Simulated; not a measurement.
**Single-point calculation, with input and output: Ga₂₃Sb₂₄Mo (charge +1) (part 1 of 2)**

The run: single-point calculation of Ga₂₃Sb₂₄Mo (defect cell, 48 atoms in the cell, total charge +1). Method and program: DFT PBE, scalar-relativistic, plane waves, PAW, spin-polarised.

The structure derives from a Materials Project entry.

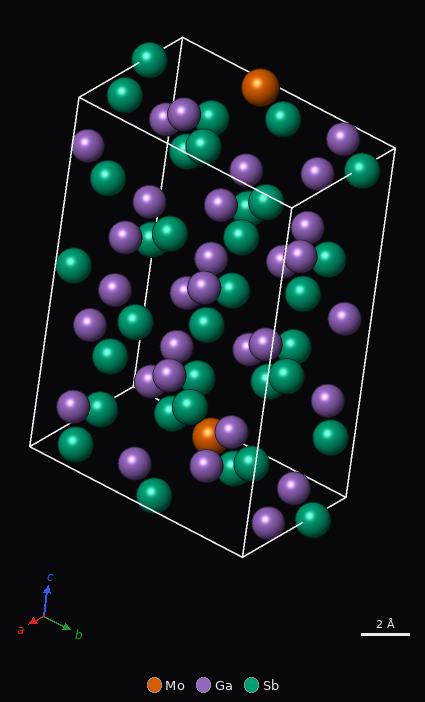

**Figure 1.** The structure (spheres-only view of the cell of the calculation, seen slightly off an axis). An atom can appear more than once, as a periodic image.

Input
```yaml
crystal:
  lattice:
    - [6.480779, -3.741679, 7.132965]
    - [-6.480779, 3.741679, 7.132965]
    - [-6.480779, -11.225038, -7.132964]
  atoms:
    - { symbol: Mo, position: [0.0854489291, 0.4080692519, 0.0003193441], spin: 1.33 }
    - { symbol: Ga, position: [0.5838582886, 0.9194394719, 0.0002714865] }
    - { symbol: Ga, position: [0.7480477456, 0.5830914648, 0.8326110423] }
    - { symbol: Ga, position: [0.2541041925, 0.0838914474, 0.8350212597] }
    - { symbol: Ga, position: [0.4191373687, 0.7534535838, 0.668365865] }
    - { symbol: Ga, position: [0.9151026116, 0.2540713944, 0.6644382734] }
    - { symbol: Ga, position: [0.082875089, 0.9187826227, 0.4991724323] }
    - { symbol: Ga, position: [0.5838296322, 0.419620855, 0.5010830763] }
    - { symbol: Ga, position: [0.7509923561, 0.0853340318, 0.3321227177] }
    - { symbol: Ga, position: [0.2508833075, 0.5900138228, 0.336144183] }
    - { symbol: Ga, position: [0.419246594, 0.2491638475, 0.1652574359] }
    - { symbol: Ga, position: [0.9155466577, 0.75056678, 0.1676138449] }
    - { symbol: Ga, position: [0.1606188559, 0.8335348934, 9.63014e-05] }
    - { symbol: Ga, position: [0.6690682715, 0.3329226393, 5.30817e-05] }
    - { symbol: Ga, position: [0.8355072162, -7.13566e-05, 0.8327034177] }
    - { symbol: Ga, position: [0.3311467661, 0.4997086582, 0.8342736004] }
    - { symbol: Ga, position: [0.4996440705, 0.1653250268, 0.6672380139] }
    - { symbol: Ga, position: [0.0010878924, 0.6664714719, 0.6661484265] }
    - { symbol: Ga, position: [0.1696156747, 0.3333322078, 0.5009370292] }
    - { symbol: Ga, position: [0.6687817182, 0.8323907239, 0.499266026] }
    - { symbol: Ga, position: [0.8324923975, 0.4981680077, 0.3329348419] }
    - { symbol: Ga, position: [0.3350067706, 0.0003701953, 0.3340161687] }
    - { symbol: Ga, position: [0.4968354418, 0.6655115931, 0.1658827246] }
    - { symbol: Ga, position: [0.0029102744, 0.1673258055, 0.1674613086] }
    - { symbol: Sb, position: [0.2604701382, 0.6001995479, 4.30952e-05], spin: 0.2 }
    - { symbol: Sb, position: [0.7725894166, 0.1052410353, 0.0001003623] }
    - { symbol: Sb, position: [0.9337111961, 0.770155374, 0.8313764391] }
    - { symbol: Sb, position: [0.4380799874, 0.2730104553, 0.8347614496] }
    - { symbol: Sb, position: [0.6053069549, 0.9381997318, 0.6666467431] }
    - { symbol: Sb, position: [0.1038029916, 0.4388434316, 0.6661136413] }
    - { symbol: Sb, position: [0.2704716467, 0.1047009754, 0.5000994426] }
    - { symbol: Sb, position: [0.7704079345, 0.6045777795, 0.5000679008] }
    - { symbol: Sb, position: [0.9387293751, 0.271623319, 0.3335331548] }
    - { symbol: Sb, position: [0.437798069, 0.7728009901, 0.3340955092] }
    - { symbol: Sb, position: [0.6034558046, 0.4383875434, 0.1654054157] }
    - { symbol: Sb, position: [0.102396719, 0.9388300033, 0.1687732089] }
    - { symbol: Sb, position: [0.3520153396, 0.0164442089, 0.0001911108] }
    - { symbol: Sb, position: [0.8633570212, 0.5190415689, 6.54303e-05], spin: 0.2 }
    - { symbol: Sb, position: [0.0230747347, 0.1871437206, 0.8312895373], spin: 0.2 }
    - { symbol: Sb, position: [0.5191881475, 0.6854502061, 0.8341851802] }
    - { symbol: Sb, position: [0.6860923587, 0.3523724153, 0.6666601835] }
    - { symbol: Sb, position: [0.1891307447, 0.8545484453, 0.6668973973] }
    - { symbol: Sb, position: [0.3553613214, 0.5215627977, 0.5009845535] }
    - { symbol: Sb, position: [0.8545783506, 0.020779194, 0.4995015497] }
    - { symbol: Sb, position: [0.0194864207, 0.6858938703, 0.3336025366] }
    - { symbol: Sb, position: [0.5223284886, 0.1877206012, 0.3333205636] }
    - { symbol: Sb, position: [0.6851997053, 0.8514186885, 0.1662718992] }
    - { symbol: Sb, position: [0.1920515307, 0.3562348166, 0.1693694953], spin: 0.2 }
magnetization:
  spin_polarized: true
total_charge: 1
basis:
  ecutwfc: 420
  fft_grid_basis: typed
kpoints:
  mp_grid: { grid: [1, 1, 1] }
hamiltonian:
  xc: pbe
  pseudopotentials: { kind: paw }
scf:
  occupations: { method: gaussian, width: 0.05 }
output:
  forces: true
  stress: false
  eigenvalues: true
  bader: true
  write_density: true
  volumetric_format: npy
  populations: true
```

Run on 8 threads of Arm Neoverse V2, 24 GiB of memory available, shared host.

Run as:
```bash
dft run input.yaml --threads 8 --pin off --max-ram 16384MiB --backend cpu --events-out ev --progress --plain --runs-dir out
```

Log
```
Engine: dft, aarch64-unknown-linux-gnu
Pseudopotentials: kind: paw
Pseudopotential: Mo, paw, valence charge 14, recommended cutoff 420 eV (normal), Mo.paw
Pseudopotential: Ga, paw, valence charge 13, recommended cutoff 420 eV (normal), Ga.paw
Pseudopotential: Sb, paw, valence charge 15, recommended cutoff 420 eV (normal), Sb.paw
Functional definition: PBE
  parameter kappa = 0.804
  parameter beta = 0.06672455060314922
  exchange = pbe_x(kappa = kappa, mu = beta*pi^2/3)
  correlation = pbe_c(beta = beta)
Crystal: 48 atoms, lattice volume = 1383.738 Å³
Basis set: ecut = 420 eV, 27057 PW (Γ), exchange–correlation on 144×144×200 points (8 copies of the dense FFT grid, shifted against one another)
Bands: 405, of which v1, the nominal top of the filled ones, is band 336 counted from 1 (335 counted from 0)
Symmetry: 1 space group operations
Space group: P1 (ITA 1), of the structure as read, at distance tolerance 1.1e-4 Å
Magnetic group: BNS 1.1 (UNI 1), of the structure as read, at distance tolerance 1.1e-4 Å
k-points: 1
Non-local potential: Mo, projectors of the file, l = 0: 3, l = 1: 2, l = 2: 2, l = 3: 1
Non-local potential: Ga, projectors of the file, l = 0: 2, l = 1: 2, l = 2: 3, l = 3: 1
Non-local potential: Sb, projectors of the file, l = 0: 2, l = 1: 2, l = 2: 2, l = 3: 2
PAW form: soft (Blöchl's): semilocal exchange-correlation on the pseudo side does not see the compensation charge
PAW one-centre angular grid: Mo, 590 points (default); XC on 64 Gauss nodes
PAW one-centre angular grid: Ga, 590 points (default); XC on 64 Gauss nodes
PAW one-centre angular grid: Sb, 590 points (default); XC on 64 Gauss nodes
Initial density: superposition of atomic densities (chi_scale 0.1, normalization cell)
Starting moments: Σ|m| = 2.13 μB on 5 of 48 sites
Initial wavefunctions: pseudopotential atomic-orbital guess
Functional: x = pbe(κ = 0.804, μ = 0.2195149727645171), c = pbe(β = 0.06672455060314922)
iter 1 solved again at ethr=1.34e-3 eV; its pass at ethr=3.10e-3 eV (dr2=9.02e0 eV) is discarded
SCF iter   1: F=—  HF=-247604.629778 eV  |F-HF|=—  |Δ(HF+E_count)|=         —  Δρ=1.45e-2 (↑1.38e-2 ↓1.45e-2)  dr2=9.02e0  dr2_m=1.16e-1  M=2.000 μB ∫|m|=2.284 μB  β_m=0.30  ethr=1.34e-3  ⟨swp⟩=2.0  Hψ=3876  notcnv=0
Mixer restart at iter 1: flushing history
preconditioner: auto → Resta (q_TF=auto, 2.419 Å⁻¹)  ε∞=3.4  [insulator: Δε(μ)=0.385 eV  Ē_g=13.292 eV  σ=0.050 eV  W_gap=1.00  n_scr=316 (ndim 8)  ℏωp=20.6 eV  f_vac=0.020  D(μ)=0.00/eV (n_scr^D=0)  ε∞_Penn≈3.4]
spin=Collinear: Resta preconditioning applied to the charge; magnetization (m = ρ↑ − ρ↓) channel mixes plain (no charge-response kernel on spin).
SCF iter   2: F=—  HF=-247604.674041 eV  |F-HF|=—  |Δ(HF+E_count)|=   4.43e-2  Δρ=1.10e-2 (↑1.05e-2 ↓1.10e-2)  dr2=5.07e0  dr2_m=7.54e-2  M=2.000 μB ∫|m|=2.361 μB  β_m=0.65  ethr=1.34e-3  ⟨swp⟩=2.0  Hψ=938  notcnv=0
SCF iter   3: F=—  HF=-247605.094283 eV  |F-HF|=—  |Δ(HF+E_count)|=   4.20e-1  Δρ=2.57e-3 (↑2.42e-3 ↓2.57e-3)  dr2=1.08e0  dr2_m=1.88e-3  M=2.000 μB ∫|m|=2.559 μB  β_m=0.58  ethr=7.55e-4  ⟨swp⟩=2.5  Hψ=1359  notcnv=0  defer=58
SCF iter   4: F=—  HF=-247605.026947 eV  |F-HF|=—  |Δ(HF+E_count)|=   6.73e-2  Δρ=8.06e-4 (↑8.06e-4 ↓7.21e-4)  dr2=5.09e-2  dr2_m=4.96e-4  M=2.000 μB ∫|m|=2.645 μB  β_m=0.75  ethr=1.61e-4  ⟨swp⟩=2.5  Hψ=1559  notcnv=0  defer=122
SCF iter   5: F=—  HF=-247605.068123 eV  |F-HF|=—  |Δ(HF+E_count)|=   4.12e-2  Δρ=3.43e-4 (↑3.43e-4 ↓3.36e-4)  dr2=2.02e-2  dr2_m=1.56e-5  M=2.000 μB ∫|m|=2.655 μB  β_m=0.73  ethr=7.57e-6  ⟨swp⟩=2.0  Hψ=1547  notcnv=0  defer=122
SCF iter   6: F=—  HF=-247605.074745 eV  |F-HF|=—  |Δ(HF+E_count)|=   6.62e-3  Δρ=1.77e-4 (↑1.77e-4 ↓1.76e-4)  dr2=2.64e-3  dr2_m=6.84e-6  M=2.000 μB ∫|m|=2.663 μB  β_m=0.74  ethr=3.01e-6  ⟨swp⟩=2.0  Hψ=1234  notcnv=0  defer=122
SCF iter   7: F=—  HF=-247605.077584 eV  |F-HF|=—  |Δ(HF+E_count)|=   2.84e-3  Δρ=5.72e-5 (↑5.72e-5 ↓5.60e-5)  dr2=3.66e-4  dr2_m=1.76e-6  M=2.000 μB ∫|m|=2.666 μB  β_m=0.80  ethr=3.93e-7  ⟨swp⟩=2.0  Hψ=1234  notcnv=0  defer=122
SCF iter   8: F=—  HF=-247605.078270 eV  |F-HF|=—  |Δ(HF+E_count)|=   6.86e-4  Δρ=2.31e-5 (↑2.31e-5 ↓2.01e-5)  dr2=6.50e-5  dr2_m=1.71e-7  M=2.000 μB ∫|m|=2.666 μB  β_m=0.76  ethr=5.45e-8  ⟨swp⟩=2.0  Hψ=1482  notcnv=0  defer=122
SCF iter   9: F=—  HF=-247605.078322 eV  |F-HF|=—  |Δ(HF+E_count)|=   5.25e-5  Δρ=8.82e-6 (↑8.76e-6 ↓8.82e-6)  dr2=8.00e-6  dr2_m=1.17e-8  M=2.000 μB ∫|m|=2.666 μB  β_m=0.87  ethr=9.68e-9  ⟨swp⟩=2.0  Hψ=1480  notcnv=0  defer=122
SCF iter  10: F=—  HF=-247605.078337 eV  |F-HF|=—  |Δ(HF+E_count)|=   1.52e-5  Δρ=3.74e-6 (↑3.74e-6 ↓3.56e-6)  dr2=1.61e-6  dr2_m=2.38e-9  M=2.000 μB ∫|m|=2.666 μB  β_m=0.84  ethr=1.19e-9  ⟨swp⟩=2.0  Hψ=1480  notcnv=0  defer=122
SCF iter  11: F=—  HF=-247605.078339 eV  |F-HF|=—  |Δ(HF+E_count)|=   1.66e-6  Δρ=1.49e-6 (↑1.42e-6 ↓1.49e-6)  dr2=1.99e-7  dr2_m=3.87e-10  M=2.000 μB ∫|m|=2.666 μB  β_m=0.82  ethr=2.40e-10  ⟨swp⟩=2.0  Hψ=1462  notcnv=0  defer=122
SCF iter  12: F=—  HF=-247605.078339 eV  |F-HF|=—  |Δ(HF+E_count)|=   1.80e-7  Δρ=7.65e-7 (↑7.25e-7 ↓7.65e-7)  dr2=3.46e-8  dr2_m=9.09e-11  M=2.000 μB ∫|m|=2.666 μB  β_m=0.78  ethr=2.96e-11  ⟨swp⟩=2.0  Hψ=1251  notcnv=0  defer=122
SCF iter  13: F=-247605.078339 eV  HF=-247605.078339 eV  |F-HF|=2.24e-9  |Δ(HF+E_count)|=   1.86e-8  Δρ=3.49e-7 (↑3.32e-7 ↓3.49e-7)  dr2=9.24e-9  dr2_m=3.61e-11  M=2.000 μB ∫|m|=2.666 μB  ethr=5.15e-12  ⟨swp⟩=8.5  Hψ=4194  notcnv=0
SCF 1 converged in 13 iterations: F = -247605.078339 eV  dr2 = 9.24e-9
  greatest PAW one-centre occupation: 0.999 electrons in one spin orbital (limit 2), on the Mo atom at site 0 (counted from 0), in its partial waves of l = 0
```

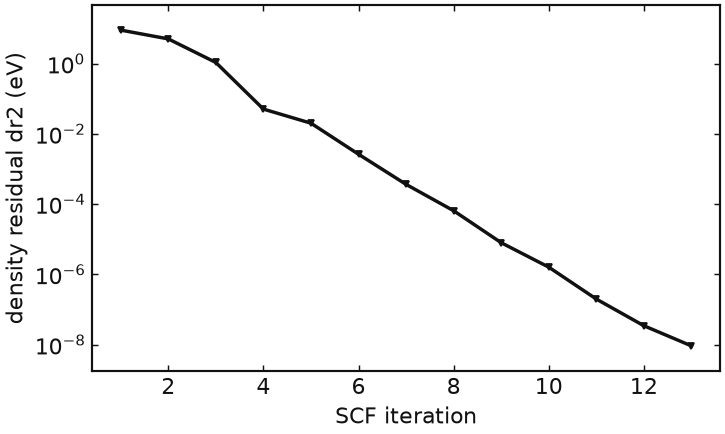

**Figure 2.** Convergence of the self-consistent field: density residual dr2 against the SCF iteration. The residual falls at every step.

```
SCF converged after 13 iterations
Magnetization: 2.0000 μB (337.0000 up, 335.0000 down)
Absolute magnetization: 2.6690 μB (∫|ρ↑−ρ↓|, with the PAW one-centre terms)
Spin contamination: 0.0898 ħ² per cell (⟨S²⟩ above its minimum at these occupations)
Per-site moments (μB) at R_I (Å): [(1.3394396719140629, 1.0786405402316592), (-0.0019961169429895042, 1.0898049068746267), (0.012765255020298828, 1.0897015860909585), (0.01081874847333356, 1.0943121017174597), (-0.0007987667015892328, 1.0887173511430257), (0.0077780549208657235, 1.0835017259203972), (-0.0009222914465172272, 1.0855243062995137), (-0.0009100879465302273, 1.0856588472717674), (-0.000815241376348257, 1.088592228643172), (0.007769077494578619, 1.0834697702279128), (0.01079197975811322, 1.0942434101766652), (0.012812559431977458, 1.0897157860477207), (0.010406373142566885, 1.0936845856588502), (0.007139221611896095, 1.0857411452564125), (0.008947327214955359, 1.0825513460462786), (0.01061842789662469, 1.0889703175233625), (-0.000319751428294718, 1.0871041714899161), (0.0007826784669782785, 1.0839099262245575), (-0.0005333875129621846, 1.0835077367963377), (-0.000540536943286557, 1.0834194211664592), (-0.00031460837877394745, 1.0871188662127016), (0.0007788253442724314, 1.0839395683342936), (0.01062439769884974, 1.089083801475613), (0.008912808190939049, 1.0826474969143673), (-0.016529486854662507, 1.0823906056746289), (-0.0037617300103171937, 1.0857411452564125), (-0.00437946511794894, 1.0825513460462786), (-0.0003061701118919917, 1.0889703175233625), (-0.0012008488633658584, 1.0871041714899161), (-0.0034002264679972903, 1.0839099262245575), (-0.002999704323916096, 1.0835077367963377), (-0.0029958462195276646, 1.0834194211664592), (-0.0012287072968174973, 1.0871188662127016), (-0.0034170088472339566, 1.0839395683342936), (-0.0003226177378884739, 1.089083801475613), (-0.004375809005625667, 1.0826474969143673), (-0.0002050193316741737, 1.0898049068746267), (-0.023812708618041002, 1.0786405402316592), (-0.020774095557456178, 1.0813585538719663), (0.000723691141599876, 1.0897015860909585), (0.0004250128992769984, 1.0835017259203972), (-0.0029355094094291627, 1.0887173511430257), (-0.004282387350857474, 1.0856588472717674), (-0.004254452047862691, 1.0855243062995137), (0.00042040450848316013, 1.0834697702279128), (-0.0029608462345055305, 1.088592228643172), (0.0007485361672523885, 1.0897157860477207), (-0.020763933374695332, 1.08130076217139)]
Free energy (F): -247605.078339 eV
Harris-Foulkes:  -247605.078339 eV  (|F-HF|=2.24e-9)
Internal energy: -247605.078339 eV  (E = F + TS)
E sigma→0 (E₀):  -247605.078339 eV
Entropy (-TS):   -0.000000 eV (-0.000 meV/atom)
Fermi energy:    7.660812 eV
--- Per-component energies (eV) ---
  E_band       = -6459.161419
  E_kinetic    = 8059.612649
  E_local      = -93489.185356  (includes V_loc(G=0)·N_el)
  E_nonlocal   = 18618.975272
  E_hartree    = 42857.423202
  E_xc         = -5074.522469
  E_vxc        = -3846.247421  (∫ρ·V_xc dr)
  E_paw        = -158778.597820  (= ΣΔE_a)
  E_vpaw       = -21517.166522  (= ΣTr[D̂ρ^β])
  E_aug_tail   = -0.002550  (compensation charges beyond the density's cutoff)
  E_ewald      = -59798.781268
  E_smearing   = -0.000000  (= −TS)
  E_closure    = -0.000000  (closes the sum)
  E_deformation_potential = 13.085190  (in the stress; not in F)
  Σ components = -247605.078339   (vs F -247605.078339, Δ=0.00e0)
```

Time and hardware: the run behind this (48 atoms in its input) took 93 s of wall time on 8 threads of Arm Neoverse V2. The machine was shared, and the program was a development build.
